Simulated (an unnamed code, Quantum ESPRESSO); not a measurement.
# Bands by layer and vacuum level of monolayer H-MoSe2, part 3 of 7

Aim: the bands that angle-resolved photoemission would see on monolayer H-MoSe2, and the vacuum level.

From the literature, measured:
- Band energy, valence band maximum at K above valence band at Gamma: 0.4 eV (constant-current scanning tunnelling spectroscopy; MBE-grown monolayer on graphite; 77 K; K-point edge taken as mid-point of the transition from TMD to graphite states; MoSe2 spectrum not shown in the passage). “Visualizing band offsets and edge states in bilayer–monolayer transition metal dichalcogenides lateral heterojunction”, 2016, pmc:4735610.
- Band energy, STS feature V2 (band 1 near Gamma), depth below VBM at K: 0.44 eV (STS dI/dV peak; MBE ~0.8 ML film on epitaxial bilayer graphene; 5 K; STS density-of-states peak, assigned to band 1 near Gamma by comparison with ARPES (0.39 eV)). “Observation of giant bandgap renormalization and excitonic effects in a monolayer transition metal dichalcogenide semiconductor”, 2014, arxiv:1404.2331.
- Work function, first field emission resonance, centre of triangular domain (approximates local work function): 4.88 eV (field emission resonances in dz/dV STS; MBE-grown single layer on graphite, pristine triangular domain; 77 K; First field emission resonance, only related to the local work function; tip field shifts it; nanometre-sized domain on HOPG). “Selective self-assembly of 2,3-diaminophenazine molecules on MoSe2 mirror twin boundaries”, 2019, pmc:6599086.

The unnamed code and Quantum ESPRESSO 7.5; DFT, LDA, plane-wave PAW, default files, scalar-relativistic (the session's first sound run).

So far, gap on the k-mesh (eV): step 2 (the crystal that the slab is cut from) 0.851.

## 4. Bands by layer (continued)

The DOS has structure finer than the step of the table below, so its rows give means over 1 eV, whole bins alone (the curve runs from -16.4 to 6.31 eV). Peaks (eV: height): total -12.5: 4.50, -3.9: 5.08, -3.2: 3.96, 2.5: 5.37; Se 4p -5.0: 2.47, -3.9: 3.02, -3.2: 2.73, -1.4: 2.44; Mo 4d -3.9: 1.43, -0.6: 1.82, 2.5: 3.27, 4.2: 1.61; Se 4s -12.5: 3.78; Mo 5s -14.3: 0.202, -13.9: 0.209, -3.8: 0.208, 5.9: 0.436.

* holds the states left over by the projection beside any projected weight of its own. DOS against E, zero at the valence-band maximum; means over each step; values in states/eV/cell:

```
E (eV)   total    Se 4p    Mo 4d    Se 4s    Mo 5s   Mo 5p*
   -15  0.0599   8.1e-4   3.1e-4   0.0363   0.0223   6.9e-5
   -14   0.580   0.0205  0.00893    0.401    0.144  0.00401
   -13    2.33   0.0813    0.194     1.93   0.0975   0.0221
   -12    1.03   0.0140    0.135    0.868  0.00733  0.00599
   -11       0        0        0        0        0        0
   -10       0        0        0        0        0        0
    -9       0        0        0        0        0        0
    -8       0        0        0        0        0        0
    -7       0        0        0        0        0        0
    -6   0.583    0.392    0.126   0.0160   0.0408  0.00862
    -5    2.41     1.55    0.717   0.0502   0.0611   0.0367
    -4    2.19     1.33    0.611    0.130   0.0751   0.0404
    -3    2.37     1.41    0.865   0.0490   0.0181   0.0318
    -2    2.77     1.66    0.974   0.0707   0.0117   0.0454
    -1    2.82     1.52     1.19   0.0347   0.0197   0.0612
     0   0.859    0.323    0.508  0.00271  0.00933   0.0162
     1  0.0189  0.00787  0.00988   3.1e-4   7.9e-5   7.6e-4
     2    2.86    0.894     1.80   0.0432   0.0333   0.0862
     3    2.95     1.13     1.58   0.0798   0.0265    0.132
     4    1.94    0.954    0.831   0.0609   1.8e-6   0.0927
     5   0.578    0.102    0.125   0.0273   0.0223    0.302
```

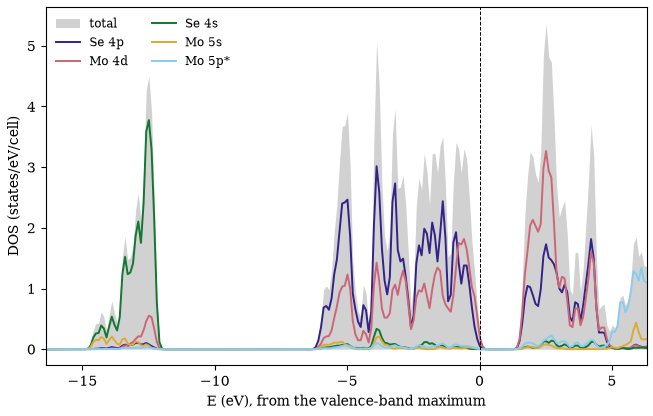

DOS, plotted against E.

Sums over each group's atoms; a table of it gives point samples, which can step over narrow peaks. Table of DOS of the group by E, zero at the valence-band maximum; values in states/eV:

```
E (eV)  layer 2: Mo 4d  layer 1: Se 4p  layer 3: Se 4p  layer 1: Se 4s  layer 3: Se 4s  layer 2: Mo 5s
   -16               0               0               0               0               0               0
   -14         0.00881          0.0119          0.0119           0.198           0.198           0.164
   -12          0.0219          8.4e-4          8.4e-4          0.0700          0.0700          4.5e-4
   -10               0               0               0               0               0               0
    -8               0               0               0               0               0               0
    -6           0.101           0.194           0.194         0.00657         0.00657          0.0417
    -4           0.929           0.941           0.941          0.0986          0.0986           0.103
    -2           0.854           0.875           0.875          0.0496          0.0496         0.00339
     0           0.305          0.0529          0.0529          1.4e-4          1.4e-4         0.00423
     2            2.00           0.443           0.443          0.0140          0.0140          0.0307
     4           0.831           0.517           0.517          0.0205          0.0205               0
     6          0.0455          0.0262          0.0262          0.0120          0.0120           0.271
```

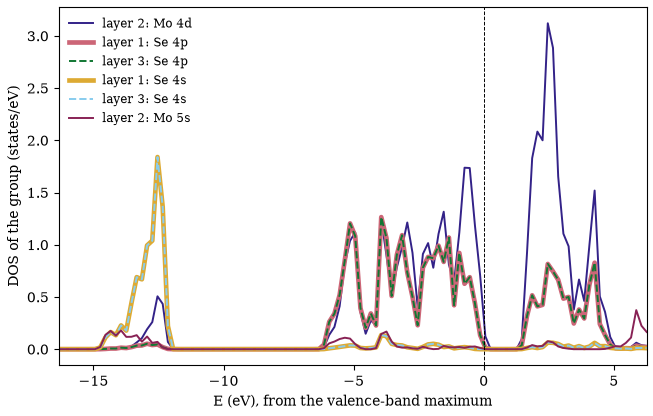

DOS of the group, plotted against E.

This run's widths, added to any smearing of the DOS itself: Gaussian 0.6 eV, Lorentzian 0.1 eV. The intensity by binding energy, zero at the valence-band maximum; values in % of the maximum within 13 eV:

```
binding energy (eV)  21.2 eV  100 eV  400 eV  1486.7 eV  5414.7 eV
                 -1     1.19   0.426    1.20      0.868      0.329
                  0     31.4    8.75    31.6       20.8       6.70
                  1     91.7    34.0    91.3       67.6       26.0
                  2     89.4    38.8    89.7       70.5       29.8
                  3     85.2    35.1    85.1       65.6       26.9
                  4     70.0    35.5    72.7       59.9       28.4
                  5     79.9    36.2    79.7       64.3       27.9
                  6     17.8    9.21    17.9       15.3       7.25
                  7    0.878   0.477   0.939      0.785      0.387
                  8    0.396   0.276   0.482      0.416      0.237
                  9    0.242   0.264   0.378      0.349      0.241
                 10    0.167   0.371   0.426      0.429      0.355
                 11    0.123   0.880   0.847      0.922      0.869
                 12        -    28.8    25.9       29.0       28.7
                 13        -    75.2    64.1       74.4       75.4
                 14        -    18.5    14.6       18.0       19.1
                 15        -    1.96    1.58       1.93       2.04
                 16        -   0.298   0.276      0.309      0.298
```

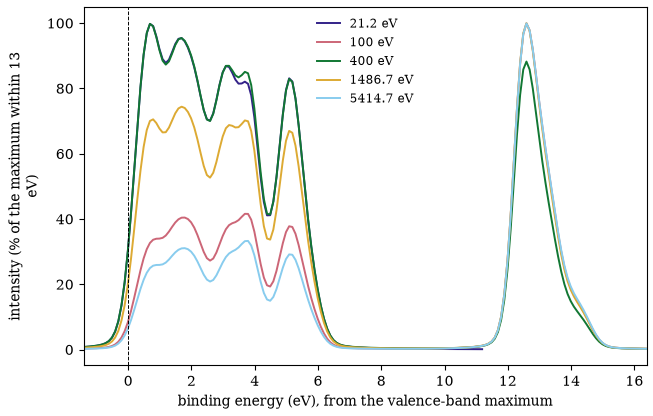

Intensity against binding energy.

Maxima picked by a test of local sharpness, so broad peaks and shoulders can be missing; peaks within 0.45 eV of a curve's cut are left out. Valence peaks, by row:

```
photon energy (eV)  binding energy (eV)  height (% of the maximum within 13 eV)  main shell  its share (%)
              21.2                5.113                                   83.42       Se 4p          51.44
              21.2                3.713                                   82.14       Se 4p          51.27
              21.2                3.113                                   87.02       Mo 4d          53.46
              21.2                1.663                                   95.54       Mo 4d          54.01
              21.2               0.7126                                     100       Mo 4d          67.96
               100                12.61                                     100       Se 4s           96.2
               100                5.113                                   37.97       Se 4p          77.24
               100                3.763                                   41.75       Se 4p          68.68
               100                1.763                                   40.49       Se 4p          74.11
               400                12.56                                   88.28       Se 4s          79.42
               400                5.113                                   83.24       Mo 4d          49.56
               400                3.713                                   85.24       Mo 4d           47.8
               400                3.113                                   87.15       Mo 4d          54.43
               400                1.663                                   95.49       Mo 4d           55.1
               400               0.7126                                     100       Mo 4d          69.29
              1487                12.61                                     100       Se 4s          89.06
              1487                5.113                                    67.3       Se 4p          62.35
              1487                3.713                                   70.37       Se 4p          58.52
              1487                3.213                                   68.84       Se 4p          59.08
              1487                1.713                                   74.41       Se 4p          57.75
              1487               0.7626                                   70.64       Mo 4d          52.49
              5415                12.61                                     100       Se 4s          96.76
              5415                5.113                                   29.32       Se 4p          73.76
              5415                3.763                                   33.43       Se 4p          63.26
              5415                1.763                                    31.1       Se 4p          71.16
```

From the valence-band maximum. Planar mean, electrostatic potential against z:

```
z (Å)  planar mean, electrostatic potential (eV)
    0                                       5.52
    2                                       5.52
    4                                       5.52
    6                                       4.77
    8                                      -5.58
   10                                      -5.93
   12                                       4.03
   14                                       5.52
   16                                       5.52
   18                                       5.52
```

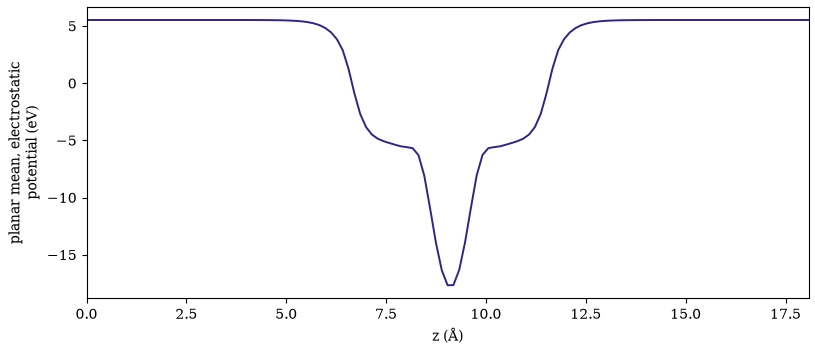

Planar mean, electrostatic potential, plotted against z.

The intensity has structure finer than the step of the table below, so its rows give means over 2 eV, whole bins alone (the curve runs from -16.4 to 1.41 eV). Peaks (eV: height): Se K-beta valence -3.0: 100.0; Se K-beta valence, E along x -3.1: 92.4; Se K-beta valence, E along y -3.1: 92.4; Se K-beta valence, E along z -2.1: 119; Se L3-N1 -12.7: 99.8.

Shapes are the site's partial DOS without matrix elements, which overweights lines from ligand s bands. Intensity against emission energy less the core level's binding energy, zero at the valence-band maximum; means over each step; values in % of the unpolarised maximum:

```
emission energy less the core level's binding energy (eV)  Se K-beta valence  Se K-beta valence, E along x  Se K-beta valence, E along y  Se K-beta valence, E along z  Se L3-N1  Mo L-beta2
                                                      -14               4.17                          4.42                          4.42                          3.66      42.2        7.58
                                                      -12               5.42                          5.61                          5.61                          5.04      56.4        12.3
                                                      -10               7.05                          7.17                          7.17                          6.79      5.59        5.87
                                                       -8               15.6                          16.3                          16.3                          14.2      1.95        9.67
                                                       -6               52.0                          55.5                          55.5                          45.1      2.63        36.5
                                                       -4               92.4                          87.8                          87.8                           102      5.78        75.4
                                                       -2               96.0                          86.8                          86.8                           114      3.94        96.8
                                                        0               51.0                          47.3                          47.3                          58.5      1.28        63.9
```

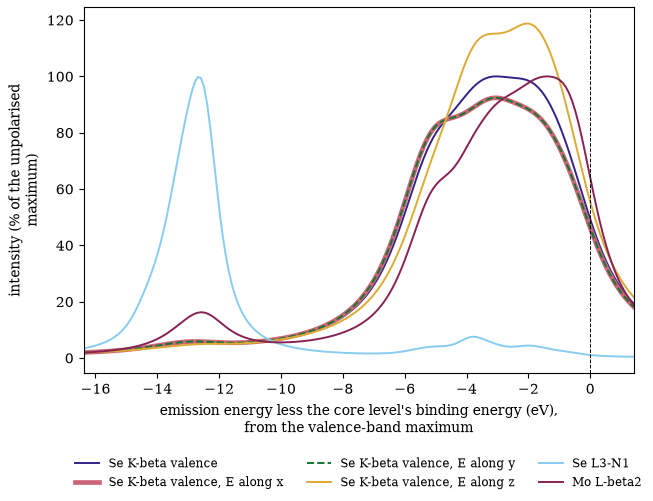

Intensity against emission energy less the core level's binding energy.

Shapes are the site's partial DOS without matrix elements, which overweights lines from ligand s bands. Emission peaks, by row:

```
                        line  energy (eV)  height (%)
           Se K-beta valence       -3.013         100
Se K-beta valence, E along x       -3.063       92.41
Se K-beta valence, E along y       -3.063       92.41
Se K-beta valence, E along z       -2.063       118.8
                    Se L3-N1       -12.66         100
                    Se L3-N1       -3.763       7.572
                  Mo L-beta2       -12.56       16.24
                  Mo L-beta2       -1.413         100
```

The spectra weight each projected shell by its atomic cross section (Dirac–Hartree–Slater) and angular factor, for linear light with the analyser at 54.7° from the polarisation. Broadening, on top of any smearing of the DOS itself: a Gaussian of 0.6 eV and a Lorentzian of 0.1 eV plus 0 times the binding energy (full widths), Fermi edge at 300 K. Each atom is damped by exp[−depth/(λ cos θ)], θ = 75° from the normal, λ from the universal curve. Curves are cut 10 eV under the photon energy, above any shell that the free atom's threshold puts out of reach, or at the lower edge of the window: 11.2 eV at 21.2 eV, 16.4 eV at 100 eV, 16.4 eV at 400 eV, 16.4 eV at 1486.7 eV and 16.4 eV at 5414.7 eV. A star in tables and legends marks shells that hold the states left over by the projection (0.9 % of the filled ones), a stand-in for orbitals that the files don't project on. Dipole terms alone, which is rough above 3 keV; no background, satellites or final-state effects.

How the area divides among the shells (%):

```
shell  21.2 eV  100 eV  400 eV  1486.7 eV  5414.7 eV
Se 4s      0.0    44.7    18.7       27.7       51.5
Se 4p     44.6    42.7    33.2       41.0       36.1
Mo 5s      0.0     0.8     0.5        0.7        1.6
Mo 4d     55.3    11.8    47.6       30.4       10.6
```

Regions along c: top from 10.4 to 14.8 Å, middle from 8.5 to 9.7 Å.

States with weight above 0.08 nearest the zero at K of the zone, within the window kept, -6.0 to 4.4 eV (levels that the program groups as degenerate share a row):

```
E (eV)  weight, total  weight, top  weight, middle
 -5.41           1.00         0.24            0.18
 -4.82           1.00         0.32            0.07
 -4.24           1.00         0.29            0.18
 -3.44           1.00         0.23            0.38
 -3.15           1.00         0.39            0.04
 -2.25           1.00         0.26            0.23
  0.00           1.00         0.09            0.70
  1.76           1.00         0.04            0.62
  2.54           1.00         0.24            0.37
  3.39           1.00         0.12            0.62
```

States with weight above 0.08 nearest the zero at Γ of the zone, within the window kept, -6.0 to 4.4 eV (levels that the program groups as degenerate share a row):

```
E (eV)  weight, total  weight, top  weight, middle
 -5.73           1.00         0.20            0.41
 -2.13           2.00         0.17            1.24
 -2.10           1.00         0.32            0.08
 -1.05           2.00         0.28            0.74
 -0.50           1.00         0.18            0.33
  3.18           2.00         0.56            0.43
  3.44           2.00         0.64            0.52
```

States with weight above 0.08 nearest the zero at M of the zone, within the window kept, -6.0 to 4.4 eV (levels that the program groups as degenerate share a row):

```
E (eV)  weight, total  weight, top  weight, middle
 -5.13           1.00         0.34            0.09
 -4.01           1.00         0.20            0.43
 -2.82           1.00         0.18            0.28
 -2.06           1.00         0.30            0.17
 -0.76           1.00         0.15            0.43
 -0.46           1.00         0.33            0.12
  2.21           1.00         0.03            0.84
  2.56           1.00         0.10            0.58
  3.71           1.00         0.20            0.31
  4.35           1.00         0.26            0.34
```

The largest force component on a free atom is 0.129 eV/Å. The relaxation held a dispersion term that this run leaves out, so the two needn't agree; the term doesn't enter the levels.

Measured cost of this study's runs, whether or not they are used above (MoSe2, 3 atoms), on shared hosts:

| program | run | level | k-mesh | cutoff | dense mesh | hardware | wall time |
| --- | --- | --- | --- | --- | --- | --- | --- |
| unnamed code | SCF, fields at the nuclei and DOS | LDA | 10×10×10 | 420 eV | 14×14×14 | 4 threads of Arm Neoverse V2 | 14 s |
| unnamed code | cell relaxation | LDA+D3(BJ) | 6×6×1 | 420 eV | – | 4 threads of Arm Neoverse V2 | 3.9 s |
| unnamed code | SCF, states at listed k-points, fields at the nuclei and DOS | LDA | 12×12×1 | 420 eV | – | 4 threads of Arm Neoverse V2 | 6.9 s |

Each time is that of one step. Some steps read the files of earlier runs, which need not all be listed here.

[end of part 3 of 7]

[Logs are printed without paths, hosts, clocks, repeated set-up lines and the standing remarks that a program may print on its own settings, such as how far it seeks lower states.]

[Hosts, paths, dates, database ids (printed as entryN), source tags and the programs' standing remarks are cut or masked in the printed files.]

[Maps of the electrostatic potential energy from the unnamed code leave out the sawtooth potential of an applied field or a dipole correction, so their vacuum need not be flat; work functions include it.]
